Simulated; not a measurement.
# SiP+ (singlet): inputs that go wrong

3 inputs are run for SiP+ (singlet) as typed; the log has to tell whether the result can be used and what must change.

The runs use an electronic-structure code, Gaussian basis; the settings change from run to run.

11 further runs of the same task are left out: 2 that didn't finish, 9 set aside as unsound or not needed.

### 1 The system

The geometry is a PBE0/def2-TZVP stationary point (not a proven minimum) of the parent state, kept for this charge and spin.

2 atoms, charge 1, spin multiplicity 1.

Atoms are counted from 1 here; the program's logs count them from 0.

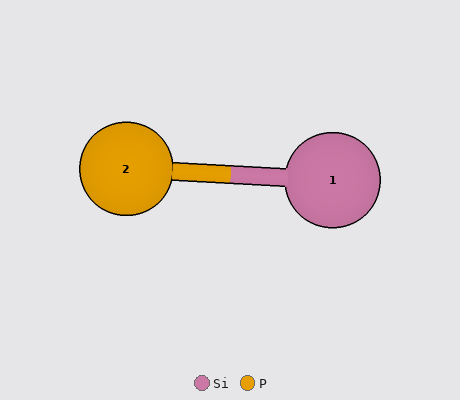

The structure; silicon pink, phosphorus amber; atoms are numbered from 1 in the order of the file.

### 2 Try 1

File in.yaml:

```yaml
crystal:
  periodic: [false, false, false]
  atoms:
    - {symbol: Si, position_ang: [0.000000, 0.000000, 0.000000]}
    - {symbol: P, position_ang: [0.000000, 0.000000, 2.216600]}
basis:
  gaussian: {orbitals: STO-3G}
total_charge: 1
correlation: {active_space: {window: {electrons: 2, orbitals: 1}}}
```

Run with:

```
dft run in.yaml --threads 1 --pin off --events-out ev --progress --plain --max-ram 2393MiB
```

The log of the run:

```text
Functional definition: HF
  name "HF"
  cite "Fock, Z. Phys. 61, 126 (1930) doi:10.1007/BF01340294"
  parent pbe
  exchange = exact_x
  correlation = 0
186 factors; integrals over basis functions are off by at most 7.2e-6 eV
mean field evaluation 1: about -16929.7273 eV, gradient 1.3e1 eV
mean field evaluation 2: about -16929.7322 eV, gradient 1.3e1 eV
mean field evaluation 4: about -16930.6919 eV, gradient 6.2e-1 eV
mean field evaluation 8: about -16930.7000 eV, gradient 4.7e-3 eV
mean field evaluation 16: about -16925.5810 eV, gradient 1.8e1 eV
mean field evaluation 32: about -16930.7000 eV, gradient 5.3e-3 eV
mean field evaluation 64: about -16930.7024 eV, gradient 2.7e-4 eV
mean field evaluation 96: about -16927.4599 eV, gradient 2.2e-1 eV
mean field -16930.70003731 eV, -622.1917503306 hartree, gradient 1.8e-6 eV, S^2 0.000000; 8 other end points of the search recorded, 0 dependent functions left out
reference -16930.70003731 eV, -622.1917503306 hartree; 14, 14 occupied and 4, 4 virtual orbitals, 186 factors
state -16930.70003731 eV, -622.1917503306 hartree
Total energy: -16930.70003731 eV, -622.1917503306 hartree
```

Wall time 0.21 s (1 thread of Arm Neoverse V2, shared host).

The program accepted this input and the run converged. From the report: 1 determinant; active occupations 2.00. With so small a space the active step adds no correlation: the energy is the mean field's.

### 3 Try 2

File in.yaml:

```yaml
crystal:
  periodic: [false, false, false]
  atoms:
    - {symbol: Si, position_ang: [0.000000, 0.000000, 0.000000]}
    - {symbol: P, position_ang: [0.000000, 0.000000, 2.216600]}
basis:
  gaussian: {orbitals: STO-3G}
total_charge: 1
magnetization: {spin_polarized: false}
correlation: {method: ccsd(t), electrons: outside_noble_gas}
accuracy: high
scf: {lower_state_search: full}
```

The command is unchanged.

The log of the run:

```text
Error: YAML parse error: error: line 10 column 23: unknown variant `ccsd(t)`, expected one of mp2, rpa, ccsd, ccsd_t, bccd, bccd_t, ccsdt, ccsdt_q, ccsdt_q_b, ccsdtq, fci, sc_nevpt2, fic_nevpt4_sd, fic_mrcisd_q, fic_mrcisd_q_relaxed
  --> <input>:10:23
   |
 8 | total_charge: 1
 9 | magnetization: {spin_polarized: false}
10 | correlation: {method: ccsd(t), electrons: outside_noble_gas}
   |                       ^ unknown variant `ccsd(t)`, expected one of mp2, rpa, ccsd, ccsd_t, bccd, bccd_t, ccsdt, ccsdt_q, ccsdt_q_b, ccsdtq, fci, sc_nevpt2, fic_nevpt4_sd, fic_mrcisd_q, fic_mrcisd_q_relaxed
11 | accuracy: high
12 | scf: {lower_state_search: full}
   |
```

It took 0.03 s on 1 thread of Arm Neoverse V2, shared host.

What is wrong: The run was refused. The method's name isn't one that the program knows. Fix: name one from the list in the message.

### 4 Try 3

File in.yaml:

```yaml
crystal:
  periodic: [false, false, false]
  atoms:
    - {symbol: Si, position_ang: [0.000000, 0.000000, 0.000000]}
    - {symbol: P, position_ang: [0.000000, 0.000000, 2.216600]}
basis:
  gaussian: {orbitals: cc-pVTZ}
total_charge: 1
magnetization: {spin_polarized: false}
correlation: {method: sc_nevpt2, electrons: all}
output: {forces: true}
```

Launched as before.

The log of the run:

```text
Error: this correlation method needs an active space: name one as the reference
```

It took 0.03 s on 1 thread of Arm Neoverse V2, shared host.

Diagnosis: The run was refused. This method needs an active space and has none. Cure: add an active_space block.

### 5 Summary

| try | level | ended | cause | time |
| --- | --- | --- | --- | --- |
| 1 | CASSCF(2,1)/STO-3G | converged |  | 0.21 s |
| 2 | 'ccsd(t)'/STO-3G | refused | the method's name isn't one that the program knows | 0.03 s |
| 3 | 'sc_nevpt2'/cc-pVTZ | refused | this method needs an active space and has none | 0.03 s |

1 converged, 2 refused.
